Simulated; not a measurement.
# B_i (void) (+1) in a 54-atom cell of MgO (Fm-3m), part 2 of 2

One charge state (+1) of a interstitial in MgO (Fm-3m), run in a cell of 54 host atoms with 1 B put in.

Plane-wave PAW DFT, r2SCAN; relaxation and single points of a defect supercell at fixed charge in a uniform background.

So far: Starting point; Geometry, r2SCAN.

## 2. Geometry, r2SCAN (continued)

Level of this step: plane-wave PAW DFT, r2SCAN; relaxation of all atoms of a defect supercell at fixed charge in a uniform background; PAW set soft_1.

Step by step:

```csv
step,energy less that of the first step (eV),largest force component (eV/Å)
1,0.0000,5.6401
2,-3.4837,3.3085
3,-6.0507,1.8521
4,-7.2659,2.0041
5,-7.5809,0.8159
6,-7.7730,0.8559
7,-7.7620,1.0825
8,-7.9391,0.3644
9,-7.9123,0.7215
10,-7.9534,0.1378
11,-7.9538,0.2197
12,-7.9490,0.5990
13,-7.9626,0.0627
14,-7.9643,0.0142
15,-7.9649,0.0245
16,-7.9611,0.1545
17,-7.9651,0.0179
```

Relaxation steps 7, 9, 12, 16 were tried and not accepted.

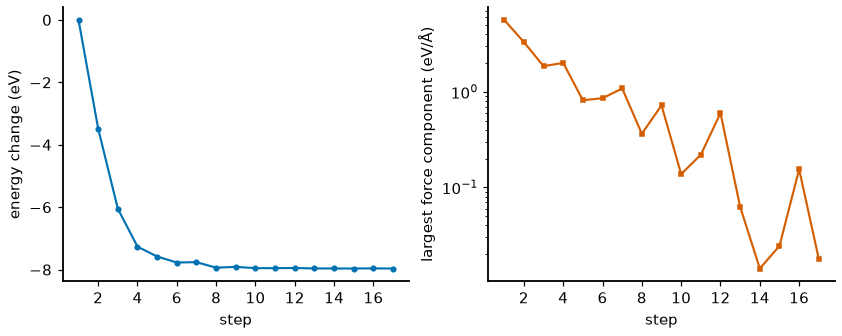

Energy and largest force along the relaxation.

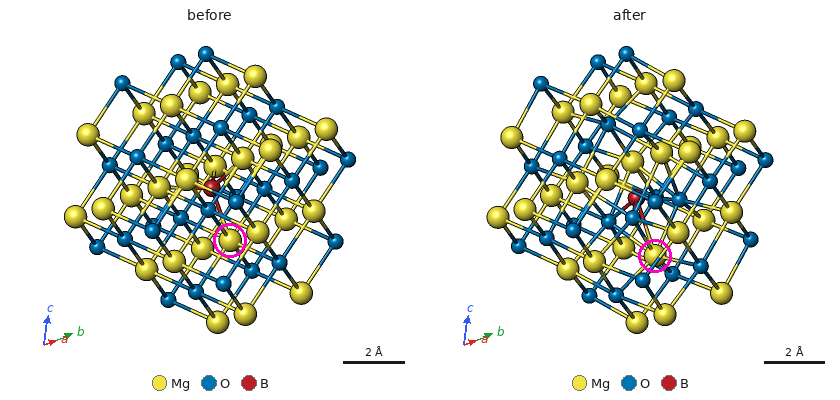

Before and after: the atoms that start within 5 Å of the centre. Mg29, which moves most, is ringed if it is among them.

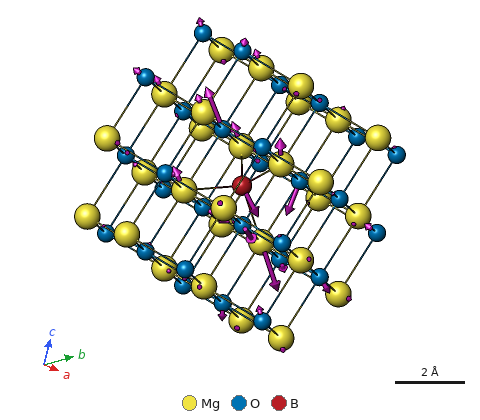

Displacements in the relaxation from the typed sites near the centre, exaggerated, the mean shift taken out; the longest in the cell stands for 0.54 Å.

The atoms that moved most (Å, from the sites as typed, ahead of the random displacement, the mean shift of all atoms taken out):

```csv
atom,dx,dy,dz,length
Mg29,-0.313,-0.314,0.307,0.539
O2,0.269,0.262,-0.310,0.487
O24,-0.064,-0.367,0.069,0.378
O12,-0.359,-0.047,0.056,0.366
B55,-0.168,-0.146,0.255,0.339
O6,0.005,0.008,0.321,0.321
Mg25,0.166,0.162,-0.067,0.241
Mg19,0.108,0.124,-0.140,0.216
```

The largest force component ends at 0.0179 eV/Å, within the tolerance of 0.02 eV/Å. The energy fell by 7.97 eV, counted from the randomly displaced start.

Neighbours of B55 at the end:

```csv
atom,distance (Å)
O24,1.529
O12,1.541
O6,1.597
Mg29,2.034
Mg25,2.074
Mg19,2.108
Mg7,2.118
O2,2.639
```

## 3. Single point on the relaxed structure

Defect states can disperse in a cell of this size, so the energy is taken again at a 2×2×2 shifted mesh, on the relaxed structure. This run also reports how far each state near the gap is spread.

The sampling is now a 2×2×2 shifted mesh.

The input, qp1.point/input.yaml:

```yaml
crystal:
  checkpoint: "../qp1.relax.run"
  host: checkpoint
total_charge: 1
basis:
  ecutwfc: 500
  xc_grid: 2
hamiltonian:
  xc: r2scan
  pseudopotentials: { kind: paw, paw: { folder: soft_1 } }
kpoints:
  mp_grid: { grid: [2, 2, 2], shift: [0.5, 0.5, 0.5] }
scf:
  occupations: { method: fermi_dirac, width: 0.01 }
  max_iter: 80
output:
  forces: true
  eigenvalues: true
  charged_corrections:
    epsilon: 3.24
    static_epsilon: 10.37
    defect_position: [0.25, 0.25, 0.916667]
  eigenstates: { localisation: true }
  populations: true
  band_densities: [{ bands: [v1, v1] }, { bands: [c1, c1] }]
  write_density: true
  write_potential: true
  volumetric_format: npy
checkpoint:
  read: "../qp1.relax.run"
  write: "../qp1.point.run"
  compress: false
  write_wavefunctions: false
  write_every: 100000
```

On the command line:

```console
$ dft run input.yaml --threads 4 --pin off --max-ram 7536MiB --backend cpu --events-out ev --progress --plain --runs-dir out
```

Numbers of over 12 decimals in the logs are rounded to 6 here.

What it wrote:

```text
[...]
crystal.checkpoint: the structure is that of <dir>, a `relax` run, at its step 17: its result, under r2scan at a charge of 1 e; 55 atoms read, 0 with a starting moment; crystal.structure_sha256 for this input is
[...]
Crystal: 55 atoms, lattice volume = 502.776 Å³
Basis set: ecut = 500 eV, 12675 PW (Γ), exchange–correlation on 144×144×144 points (8 copies of the dense FFT grid, shifted against one another)
Bands: 272, of which v1, the nominal top of the filled ones, is band 217 counted from 1 (216 counted from 0)
Symmetry: 1 space group operations
[...]
k-points: 4 of 8 (time reversal used)
[...]
Stability of the state it starts from, as read at its close in the unpolarized treatment: not read negative (Ritz values of 1 − χ₀K, real part plus size of imaginary part, from 0.98 to 1.2, by its mixing steps under no symmetry)
[...]
SCF iter   7: F=-67613.285903 eV  HF=-67613.285903 eV  |F-HF|=2.88e-9  |Δ(HF+E_count)|=   5.35e-8  Δρ=1.61e-6  dr2=1.09e-8  dr2_τ=1.05e-9  ethr=2.30e-11  ⟨swp⟩=11.2  Hψ=6700  notcnv=0
SCF 1 converged in 7 iterations: F = -67613.285903 eV  dr2 = 1.09e-8
[...]
SCF converged after 7 iterations
Free energy (F): -67613.285903 eV
[...]
Internal energy: -67613.285903 eV  (E = F + TS)
E sigma→0 (E₀):  -67613.285903 eV
Fermi energy:    13.016916 eV
[...]
--- Forces (eV/Å), atoms counted from 1 ---
  atom   1  Mg     0.00198763     0.00413564     0.04231797
  atom   2  O      0.09628831     0.08941371    -0.06202335
  [... 3 atoms left out ...]
  atom   6  O     -0.12948366    -0.13163210    -0.10307221
  atom   7  Mg    -0.05491613     0.06278224     0.05719209
  [... 4 atoms left out ...]
  atom  12  O      0.06863198    -0.11709268     0.14510528
  [... 6 atoms left out ...]
  atom  19  Mg     0.06179458    -0.05549617     0.05910464
  [... 4 atoms left out ...]
  atom  24  O     -0.10899869     0.05285031     0.14390372
  atom  25  Mg    -0.05972589    -0.05942745    -0.06620429
  [... 3 atoms left out ...]
  atom  29  Mg     0.01678112     0.02228834    -0.02146881
  [... 18 atoms left out ...]
  atom  48  O      0.00302274    -0.02407691     0.00663405
  [... 6 atoms left out ...]
  atom  55  B      0.07392137     0.07850502    -0.08973542
  max |Σ_I F_I| component: 2.40e-2 eV/Å
--- Charged-cell corrections in eV (Makov–Payne, q = +1.000 e, ε = 3.240 of the electrons, 10.370 with the ions) ---
[...]
E_corr1          = +0.807157  (monopole, q²α_M/2εL)
  F Makov-Payne    = n/a  (the rows are of the electrons' constant alone; dft place-levels tells what screens the charge)
[...]
--- Band table (eV) ---
[...]
[... further k-points left out ...]
--- Löwdin populations: 55 sites ---
  site symbol       q [e]
     0     Mg      8.4344
     1      O      7.4301
  [... 3 atoms left out ...]
     5      O      7.0491
     6     Mg      8.4185
  [... 4 atoms left out ...]
    11      O      7.0187
  [... 6 atoms left out ...]
    18     Mg      8.4200
  [... 4 atoms left out ...]
    23      O      7.0120
    24     Mg      8.4282
  [... 3 atoms left out ...]
    28     Mg      8.4152
  [... 18 atoms left out ...]
    47      O      7.4147
  [... 6 atoms left out ...]
    54      B      3.5454
  spilling = 0.008393 (of n_electrons = 434.000000)
--- Band densities, each state counted as filled ---
  window                                       electrons  max residual (eV)  cut levels
  bands: [v1, v1]                               2.000000             2.2e-9           0
  bands: [c1, c1]                               2.000000             2.0e-4           0
```

Wall time 64 s (4 threads of Arm Neoverse V1, shared host); peak memory 3.4 GiB.

In the SCF lines HF is the Harris–Foulkes energy and dr2 the Hartree energy of the density residual, in eV; the loop may stop once dr2 is under the threshold and the program's other checks hold. Hψ counts applications of the Hamiltonian.

Under r2SCAN at a 2×2×2 shifted mesh the largest force component on this structure is 0.15 eV/Å, so it isn't at rest in these settings.

From eigenstates.tsv, first k-point; energies on the run's zero. The participation number counts the atoms that a state is spread over, of 55; bands count from 0.

```csv
spin,band,energy (eV),occupation,participation,largest share on,share
both,211,7.586,2.00,21.1,O2,0.09
both,212,7.605,2.00,17.7,O2,0.15
both,213,7.669,2.00,5.9,O2,0.38
both,214,7.879,2.00,6.2,O2,0.35
both,215,8.008,2.00,5.3,O2,0.40
both,216,11.875,2.00,5.4,B55,0.37
both,217,13.939,0.00,48.1,B55,0.04
both,218,15.565,0.00,40.4,O6,0.05
both,219,15.867,0.00,23.0,O12,0.08
both,220,16.031,0.00,33.2,O6,0.08
both,221,16.302,0.00,49.4,O4,0.03
```

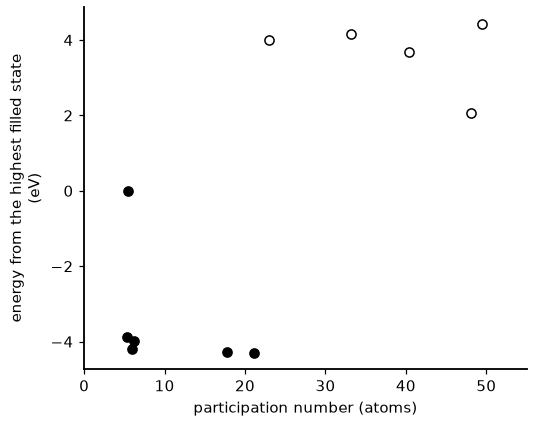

States next to the filling edge at the first k-point: energy against spread. Filled marks are occupied, open marks empty.

Under r2SCAN at the first k-point of a 2×2×2 shifted mesh, the highest filled state is spread over 5 of 55 atoms, and the lowest empty one, 2.06 eV above it, is spread over 48 of 55 atoms.

Valence electrons by atom (Löwdin), nearest atoms first, with the excess over far atoms of the same element, which can also hold differences between inequivalent host sites (the log counts sites from 0):

```csv
atom,distance from the centre (Å),electrons,excess
B55,0.35,3.545,-
O6,1.65,7.049,-0.373
O12,1.71,7.019,-0.403
O24,1.73,7.012,-0.410
Mg7,1.90,8.419,-0.015
Mg19,1.92,8.420,-0.013
Mg25,1.98,8.428,-0.005
O2,2.30,7.430,0.008
```

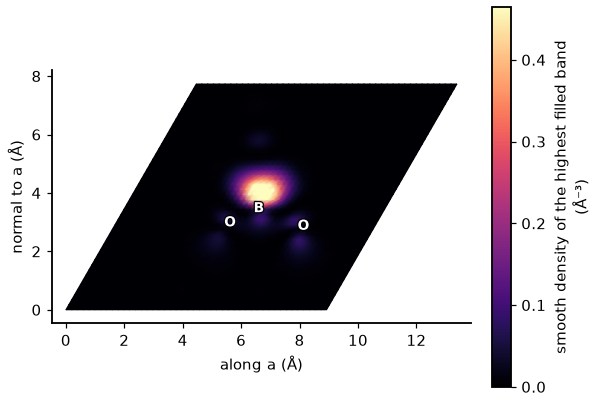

Smooth density of the highest filled band in the ac plane at fractional y = 0.250, through the centre, with atoms of O and B within 0.45 Å of it.

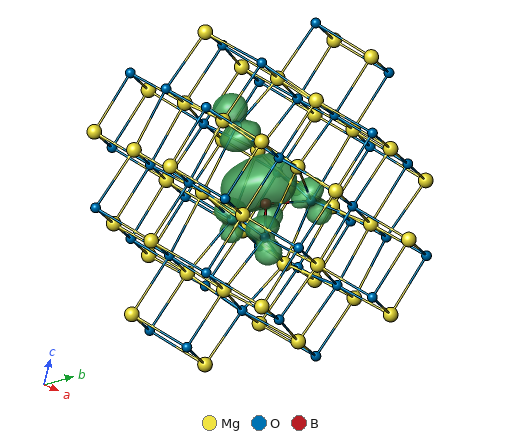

Surface of smooth density of the highest filled band = 0.05 Å⁻³, which holds about 70 % of the integral of its size. Atoms within 5.5 Å of the centre are drawn.

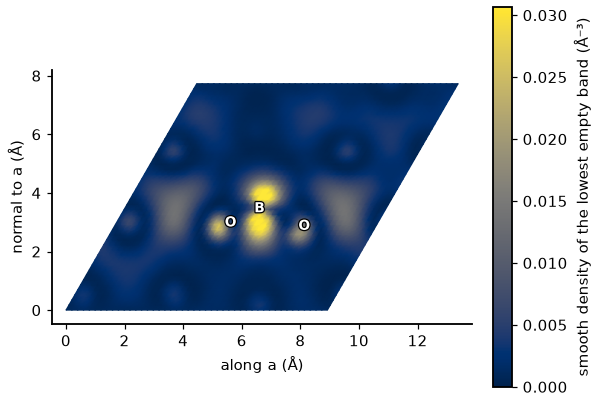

Smooth density of the lowest empty band in the ac plane at fractional y = 0.250, through the centre, with atoms of O and B within 0.45 Å of it.

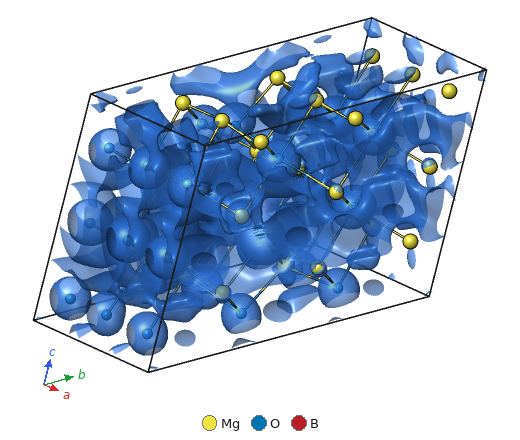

Surface of smooth density of the lowest empty band = 0.0034 Å⁻³, which holds about 70 % of the integral of its size. Bonds to atoms that aren't drawn are left out.

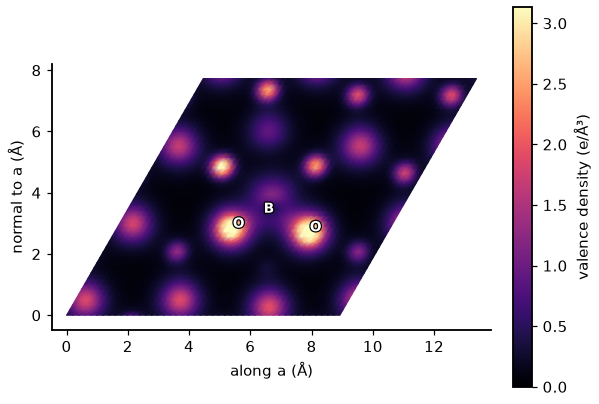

Valence density in the ac plane at fractional y = 0.250, through the centre, with atoms of O and B within 0.45 Å of it. It is the smooth field of the valence electrons, not physical close to the nuclei.

From the caveats of place-levels on the r2SCAN run of this state at a 2×2×2 shifted mesh, each cut to its opening words:

- charge +1: it parts from the run at its places by a charge that spreads by about 2.7 Å along one vector (1.3 Å or more is wide), by its potential at epsilon 3.24, taken [...]

## 4. Summary of results

```yaml
charge: +1
total_moment: none, the run has no spin polarisation
energy_gained_in_the_first_finished_relaxation_of_this_state_as_set_up: 7.97 eV, from the start as set up
largest_displacement_from_the_places_given_at_the_start: 0.54 Å
neighbours_of_b55: O 1.53, O 1.54, O 1.60, Mg 2.03, Mg 2.07, Mg 2.11, Mg 2.12 Å
highest_filled_state_at_the_first_k_point: spread over 5 of 55 atoms
lowest_empty_state_at_the_first_k_point: 2.06 eV above it, spread over 48 of 55 atoms
```

In words: At charge +1 the cell relaxes by 7.97 eV from its start (a figure that depends in part on that start) in its first finished relaxation; after the last one (r2SCAN) atoms stand up to 0.54 Å from the places given at the start; at the first k-point the highest filled state is spread over 5 of 55 atoms and the lowest empty one lies 2.06 eV above it. place-levels (r2SCAN) holds charge +1 at 0 μB, and puts (+2/+1) at 4.14 eV (no change of the lowest state) and (+1/0) at 2.34 eV (no change of the lowest state) above the valence top, with a gap of 5.68 eV. The energy fell by 7.965 eV from the randomly displaced start; against the sites as typed, Mg29 ends farthest off, by 0.54 Å, once the mean shift is taken out. Against a neutral run at the same places, place-levels reads the difference in charge as wide (2.70 Å where it is widest against the cell, wide from 1.26 Å); the carrier so read can be that of either run. Keep in mind: the images are only 8.9 Å apart; r2SCAN makes the gap too small and tends to spread out bound carriers; force components of up to 0.15 eV/Å remain in a run at the final settings.

[Logs are printed without paths, hosts, clocks, repeated set-up lines and the standing remarks that a program may print on its own settings, such as how far it seeks lower states.]

[Hosts, paths, dates, database ids (printed as entryN), source tags and the programs' standing remarks are cut or masked in the printed files.]

[A defect's name tells the site on which it was built; relaxed atoms can leave that site.]

[For some hosts the program warned that the k-mesh of the response run may be too coarse for force constants and the static dielectric constant; such warnings are not shown here.]
